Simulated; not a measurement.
# CH₃ClF₂Si: single points with varied inputs, part 2 of 2

Gaussian basis; the settings change from run to run. The steps go on from the part before.

## Step 6: wB97M-V/def2-TZVPP

Input file in.yaml:

```yaml
crystal:
  periodic: [false, false, false]
  atoms:
    - {symbol: F, position_ang: [-1.413013, 1.498220, -0.133683]}
    - {symbol: Si, position_ang: [-0.077483, 0.838519, 0.434921]}
    - {symbol: C, position_ang: [0.067019, -0.905334, -0.306749]}
    - {symbol: F, position_ang: [1.171850, -1.520584, 0.225915]}
    - {symbol: Cl, position_ang: [0.244288, -0.783820, -2.069109]}
    - {symbol: H, position_ang: [-0.198028, 0.731280, 1.907079]}
    - {symbol: H, position_ang: [1.094545, 1.634286, 0.016685]}
    - {symbol: H, position_ang: [-0.796979, -1.549666, -0.130758]}
basis:
  gaussian: {orbitals: def2-TZVPP}
hamiltonian: {xc: {name: wB97M-V}}
```

On the command line:

```console
> dft run in.yaml --threads 4 --pin off --events-out ev --progress --plain --max-ram 10444MiB
```

The program printed:

```text
Functional definition: wB97M-V
  name "wB97M-V"
  cite "Mardirossian & Head-Gordon, J. Chem. Phys. 144, 214110 (2016) doi:10.1063/1.4952647"
  cite "Becke, J. Chem. Phys. 107, 8554 (1997) doi:10.1063/1.475007"
  cite "Vydrov & Van Voorhis, J. Chem. Phys. 133, 244103 (2010) doi:10.1063/1.3521275"
  # Of w^i u^j: cxij and so on, Table III.
  parameter omega = 0.3/bohr
  parameter cx = 0.15
  parameter cx01 = 1.007
  parameter cx10 = 0.259
  parameter css00 = 0.443
  parameter css04 = -1.437
  parameter css10 = -4.535
  parameter css20 = -3.390
  parameter css43 = 4.278
  parameter cos00 = 1.000
  parameter cos10 = 1.358
  parameter cos20 = 2.924
  parameter cos21 = -8.812
  parameter cos60 = -1.390
  parameter cos61 = 9.142
  parameter b = 6.0
  parameter c = 0.01
  gx(w, u) = 1 - cx + cx01*u + cx10*w
  gss(w, u) = css00 + css04*u^4 + css10*w + css20*w^2 + css43*w^4*u^3
  gos(w, u) = cos00 + cos10*w + (cos20 + cos21*u)*w^2 + (cos60 + cos61*u)*w^6
  exchange = spin_sum(e_x_unif_sr(omega)*gx(b97_w, b97_u_x)) + cx*exact_x_sr(omega) + exact_x_lr(omega)
  correlation = spin_sum(e_c_pw_mod_same_spin*gss(b97_w, b97_u_same))
      + integral(e_c_pw_mod_opposite_spin*gos(b97_w_opposite, b97_u_opposite)) + vv10(b, c)
1270 factors; their error is unknown
247 factors; integrals over basis functions are off by at most 2.3e-5 eV
mean field evaluation 1: about -26919.8037 eV, gradient 3.6e1 eV
mean field evaluation 2: about -26919.7853 eV, gradient 4.1e1 eV
mean field evaluation 4: about -26921.8109 eV, gradient 9.2e-1 eV
mean field evaluation 8: about -26921.8439 eV, gradient 4.4e-2 eV
mean field evaluation 16: about -26921.8439 eV, gradient 3.8e-5 eV
mean field -26921.84389458 eV, -989.3595148447 hartree, gradient 3.8e-5 eV, S^2 0.000000; 0 other end points of the search recorded, 0 dependent functions left out
reference -26921.84393745 eV, -989.3595164200 hartree; 29, 29 occupied and 190, 190 virtual orbitals, 1270 factors
Total energy: -26921.84393745 eV, -989.3595164200 hartree
```

Run time: 6.5 s. Hardware: 4 threads, shared host; peak memory 0.55 GiB.

## Step 7: PBE0-DH/aug-cc-pVDZ

This run has relativity set to scalar, the search for lower states set to light.

Changes to in.yaml since step 6:

```diff
@@ -12,3 +12,5 @@
 basis:
-  gaussian: {orbitals: def2-TZVPP}
-hamiltonian: {xc: {name: wB97M-V}}
+  gaussian: {orbitals: aug-cc-pVDZ}
+hamiltonian: {xc: {name: PBE0-DH}, pseudopotentials: {relativity: scalar}}
+scf: {lower_state_search: light}
+output: {forces: true}
```

Launched as before.

The program printed:

```text
Functional definition: PBE0-DH
  name "PBE0-DH"
  cite "Brémond & Adamo, J. Chem. Phys. 135, 024106 (2011) doi:10.1063/1.3604569"
  cite "Perdew, Burke & Ernzerhof, Phys. Rev. Lett. 77, 3865 (1996) doi:10.1103/PhysRevLett.77.3865"
  parameter a = 1/2
  parameter c = 1/8
  exchange = (1 - a)*pbe_x + a*exact_x
  correlation = (1 - c)*pbe_c + c*(mp2_os + mp2_ss)
1453 factors; integrals over basis functions are off by at most 7.7e-4 eV
mean field evaluation 1: about -26954.5882 eV, gradient 3.3e1 eV
mean field evaluation 2: about -26954.6498 eV, gradient 3.3e1 eV
mean field evaluation 4: about -26956.4258 eV, gradient 2.4e0 eV
mean field evaluation 8: about -26956.4415 eV, gradient 5.3e-2 eV
mean field evaluation 16: about -26956.4415 eV, gradient 1.6e-5 eV
mean field -26956.44152289 eV, -990.6309542338 hartree, gradient 4.9e-6 eV, S^2 0.000000; 0 other end points of the search recorded, 0 dependent functions left out
13 core orbitals not correlated: weight in the atoms' cores, before any rotation towards them, 1.000 or more for the frozen orbitals, at most 0.000 for the correlated occupied ones
reference -26956.44155677 eV, -990.6309554791 hartree; 16, 16 occupied and 121, 121 virtual orbitals, 1453 factors
second order -26.71213906 eV of doubles, -0.00000000 eV of singles
the calculation of the forces begins
Total energy: -26959.78057416 eV, -990.7536621047 hartree
Relativity: scalar
Atom 0 at    -1.413013     1.498220    -0.133683 Å, force    -1.134615     0.537985    -0.498254 eV/Å
Atom 1 at    -0.077483     0.838519     0.434921 Å, force     1.120955    -0.458963     0.533287 eV/Å
Atom 2 at     0.067019    -0.905334    -0.306749 Å, force    -0.152933     0.049876    -0.066256 eV/Å
Atom 3 at     1.171850    -1.520584     0.225915 Å, force     0.143217    -0.066477     0.032655 eV/Å
Atom 4 at     0.244288    -0.783820    -2.069109 Å, force     0.038616    -0.026873    -0.058394 eV/Å
Atom 5 at    -0.198028     0.731280     1.907079 Å, force    -0.017843    -0.013068     0.086719 eV/Å
Atom 6 at     1.094545     1.634286     0.016685 Å, force     0.062131     0.050980    -0.039893 eV/Å
Atom 7 at    -0.796979    -1.549666    -0.130758 Å, force    -0.059528    -0.073459     0.010137 eV/Å
Dipole moment:    -0.058262     0.015374     0.276676 e Å
```

Wall time 8.5 s (4 threads, shared host); peak memory 0.56 GiB.

Largest force 1.351 eV/Å, dipole 1.36 D.

## Step 8: PBEsol/def2-TZVPD

Changes to in.yaml since step 7:

```diff
@@ -12,5 +12,4 @@
 basis:
-  gaussian: {orbitals: aug-cc-pVDZ}
-hamiltonian: {xc: {name: PBE0-DH}, pseudopotentials: {relativity: scalar}}
-scf: {lower_state_search: light}
+  gaussian: {orbitals: def2-TZVPD}
+hamiltonian: {xc: {name: PBEsol}}
 output: {forces: true}
```

The command is unchanged.

The program printed:

```text
Functional definition: PBEsol
  name "PBEsol"
  cite "Perdew et al., Phys. Rev. Lett. 100, 136406 (2008) doi:10.1103/PhysRevLett.100.136406"
  cite "Perdew, Burke & Ernzerhof, Phys. Rev. Lett. 77, 3865 (1996) doi:10.1103/PhysRevLett.77.3865"
  parent pbesol
  exchange = pbesol_x
  correlation = pbesol_c
1276 factors; their error is unknown
mean field evaluation 1: about -26851.2225 eV, gradient 4.7e1 eV
mean field evaluation 2: about -26842.5671 eV, gradient 8.3e1 eV
mean field evaluation 4: about -26855.3853 eV, gradient 5.1e0 eV
mean field evaluation 8: about -26855.4113 eV, gradient 2.9e-1 eV
mean field evaluation 16: about -26855.4114 eV, gradient 3.9e-5 eV
mean field -26855.41141773 eV, -986.9181663501 hartree, gradient 3.9e-5 eV, S^2 0.000000; 0 other end points of the search recorded, 0 dependent functions left out
the calculation of the forces begins
reference -26855.41148542 eV, -986.9181688375 hartree; 29, 29 occupied and 204, 204 virtual orbitals, 1276 factors
Total energy: -26855.41148542 eV, -986.9181688375 hartree
Atom 0 at    -1.413013     1.498220    -0.133683 Å, force    -0.365001     0.194942    -0.147697 eV/Å
Atom 1 at    -0.077483     0.838519     0.434921 Å, force     0.163083    -0.215042    -0.008475 eV/Å
Atom 2 at     0.067019    -0.905334    -0.306749 Å, force     0.056081     0.265038    -0.080096 eV/Å
Atom 3 at     1.171850    -1.520584     0.225915 Å, force     0.309799    -0.164815     0.173114 eV/Å
Atom 4 at     0.244288    -0.783820    -2.069109 Å, force    -0.008730     0.042112    -0.156269 eV/Å
Atom 5 at    -0.198028     0.731280     1.907079 Å, force    -0.025956    -0.021082     0.246070 eV/Å
Atom 6 at     1.094545     1.634286     0.016685 Å, force     0.203202     0.128107    -0.081019 eV/Å
Atom 7 at    -0.796979    -1.549666    -0.130758 Å, force    -0.332477    -0.229260     0.054371 eV/Å
Dipole moment:    -0.059751     0.003097     0.243388 e Å
```

Run time: 2.4 s. Hardware: 4 threads, shared host.

Largest force 0.439 eV/Å, dipole 1.20 D.

## Step 9: r2SCAN0/aug-cc-pVDZ

Options: unrestricted orbitals, density fitting with def2-universal-jkfit, D3(BJ) with three-body dispersion.

Changes to in.yaml since step 8:

```diff
@@ -12,4 +12,4 @@
 basis:
-  gaussian: {orbitals: def2-TZVPD}
-hamiltonian: {xc: {name: PBEsol}}
-output: {forces: true}
+  gaussian: {orbitals: aug-cc-pVDZ, fitting: {mean_field: def2-universal-jkfit}}
+magnetization: {spin_polarized: true, initial_magnetization: 0}
+hamiltonian: {xc: {name: r2SCAN0}, dispersion: d3bjatm}
```

Launched as before.

The program printed:

```text
Functional definition: r2SCAN0
  name "r2SCAN0"
  cite "Bursch, Neugebauer, Ehlert & Grimme, J. Chem. Phys. 156, 134105 (2022) doi:10.1063/5.0086040"
  cite "Furness, Kaplan, Ning, Perdew & Sun, J. Phys. Chem. Lett. 11, 8208 (2020) doi:10.1021/acs.jpclett.0c02405"
  cite "Furness, Kaplan, Ning, Perdew & Sun, J. Phys. Chem. Lett. 11, 9248 (2020) doi:10.1021/acs.jpclett.0c03077"
  parent r2scan
  parameter a = 0.25
  parameter k0 = 0.174
  parameter k1 = 0.065
  parameter a1 = 4.9479
  exchange = (1 - a)*r2scan_x(k0 = k0, k1 = k1, a1 = a1) + a*exact_x
  correlation = r2scan_c
539 factors; integrals over basis functions are off by at most 3.2e-1 eV
mean field evaluation 1: about -26914.2392 eV, gradient 2.6e1 eV
mean field evaluation 2: about -26913.0262 eV, gradient 3.3e1 eV
mean field evaluation 4: about -26916.5375 eV, gradient 1.1e0 eV
mean field evaluation 8: about -26916.5446 eV, gradient 1.6e-2 eV
mean field -26916.54455907 eV, -989.1647678565 hartree, gradient 9.3e-6 eV, S^2 0.000000; 0 other end points of the search recorded, 0 dependent functions left out
reference -26916.54458133 eV, -989.1647686748 hartree; 29, 29 occupied and 121, 121 virtual orbitals, 539 factors
Total energy: -26916.59854695 eV, -989.1667518746 hartree
```

Wall time 6 s (4 threads, shared host).

⟨S²⟩ 0.000.

## Step 10: BHLYP/6-31G*

Options: D3(BJ) dispersion, the search for lower states set to full.

Changes to in.yaml since step 9:

```diff
@@ -12,4 +12,5 @@
 basis:
-  gaussian: {orbitals: aug-cc-pVDZ, fitting: {mean_field: def2-universal-jkfit}}
-magnetization: {spin_polarized: true, initial_magnetization: 0}
-hamiltonian: {xc: {name: r2SCAN0}, dispersion: d3bjatm}
+  gaussian: {orbitals: "6-31G*"}
+hamiltonian: {xc: {name: BHLYP}, dispersion: d3bj}
+scf: {lower_state_search: full}
+output: {forces: true}
```

Same command.

The program printed:

```text
Functional definition: BHLYP
  name "BHLYP"
  cite "Becke, J. Chem. Phys. 98, 1372 (1993) doi:10.1063/1.464304"
  cite "Becke, Phys. Rev. A 38, 3098 (1988) doi:10.1103/PhysRevA.38.3098"
  cite "Lee, Yang & Parr, Phys. Rev. B 37, 785 (1988) doi:10.1103/PhysRevB.37.785"
  parameter a = 0.5
  exchange = (1 - a)*b88_x + a*exact_x
  correlation = lyp_c
826 factors; integrals over basis functions are off by at most 7.3e-4 eV
mean field evaluation 1: about -26915.3334 eV, gradient 3.2e1 eV
mean field evaluation 2: about -26915.6588 eV, gradient 3.3e1 eV
mean field evaluation 4: about -26917.3220 eV, gradient 2.1e0 eV
mean field evaluation 8: about -26917.3365 eV, gradient 2.1e-1 eV
mean field evaluation 16: about -26917.3366 eV, gradient 3.8e-5 eV
mean field -26917.33657019 eV, -989.1938737285 hartree, gradient 8.5e-6 eV, S^2 0.000000; 0 other end points of the search recorded, 0 dependent functions left out
the calculation of the forces begins
reference -26917.33671909 eV, -989.1938792006 hartree; 29, 29 occupied and 60, 60 virtual orbitals, 826 factors
Total energy: -26917.58904979 eV, -989.2031521826 hartree
Atom 0 at    -1.413013     1.498220    -0.133683 Å, force    -0.021148    -0.031989    -0.032278 eV/Å
Atom 1 at    -0.077483     0.838519     0.434921 Å, force     0.160955     0.097149     0.199800 eV/Å
Atom 2 at     0.067019    -0.905334    -0.306749 Å, force    -0.170612    -0.191160     0.335022 eV/Å
Atom 3 at     1.171850    -1.520584     0.225915 Å, force    -0.209113     0.181427    -0.120344 eV/Å
Atom 4 at     0.244288    -0.783820    -2.069109 Å, force     0.079203    -0.036350    -0.211052 eV/Å
Atom 5 at    -0.198028     0.731280     1.907079 Å, force     0.059309    -0.024746    -0.213873 eV/Å
Atom 6 at     1.094545     1.634286     0.016685 Å, force    -0.149720    -0.161675     0.065301 eV/Å
Atom 7 at    -0.796979    -1.549666    -0.130758 Å, force     0.251126     0.167342    -0.022575 eV/Å
Dipole moment:    -0.075524     0.024130     0.309479 e Å
```

Run time: 1.3 s. Hardware: 4 threads, shared host.

Largest force 0.422 eV/Å, dipole 1.53 D.

## Step 11: The runs in one table

```csv
level,charge,multiplicity,geometry,functions,energy (eV),time
r2SCAN/STO-3G,0,1,relaxed,36,-26597.930,0.95 s
r2SCAN0/6-31G,0,1,relaxed,59,-26910.965,1.3 s
wB97X-V/6-31G*,0,1,shaken,89,-26911.196,20 s
wB97M-V/def2-TZVPP,0,1,relaxed,219,-26921.830,4.8 s
wB97M-V/def2-TZVPP,0,1,relaxed,219,-26921.844,6.5 s
PBE0-DH/aug-cc-pVDZ,0,1,relaxed,150,-26959.781,8.5 s
PBEsol/def2-TZVPD,0,1,relaxed,233,-26855.411,2.4 s
r2SCAN0/aug-cc-pVDZ,0,1,relaxed,150,-26916.599,6 s
BHLYP/6-31G*,0,1,relaxed,89,-26917.589,1.3 s
```

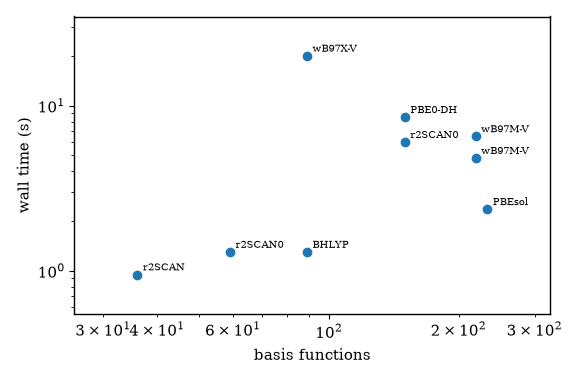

Wall time against the number of basis functions (shared host).

## Step 12: Summary of results

The summary covers parts 1 to 2.

```
                                         quantity                  value
                                             runs                      9
                                         quickest  r2SCAN/STO-3G, 0.95 s
                                          slowest   wB97X-V/6-31G*, 20 s
spread of total energies, same state and geometry               361.9 eV
                  dipole, same state and geometry         1.20 to 1.80 D
```

Run time spans a factor of 21, from r2SCAN/STO-3G to wB97X-V/6-31G*. The jobs differ in tasks and options as well as level. Total energies at one charge and spin differ by 362 eV between levels, so only differences within one level mean anything. Some of these runs are scalar-relativistic and others not, which shifts the totals of all-electron atoms past neon by eV; core potentials, where a basis has them, take the core out of the total altogether. At the PBE0-D4/def2-TZVP geometry and in the same state, runs without warnings or point charges leave forces up to 3.44 eV/Å (r2SCAN0/6-31G), against 9.4 eV/Å where the atoms were moved. At that geometry and state the dipole changes by 49 % between the lowest and highest value.
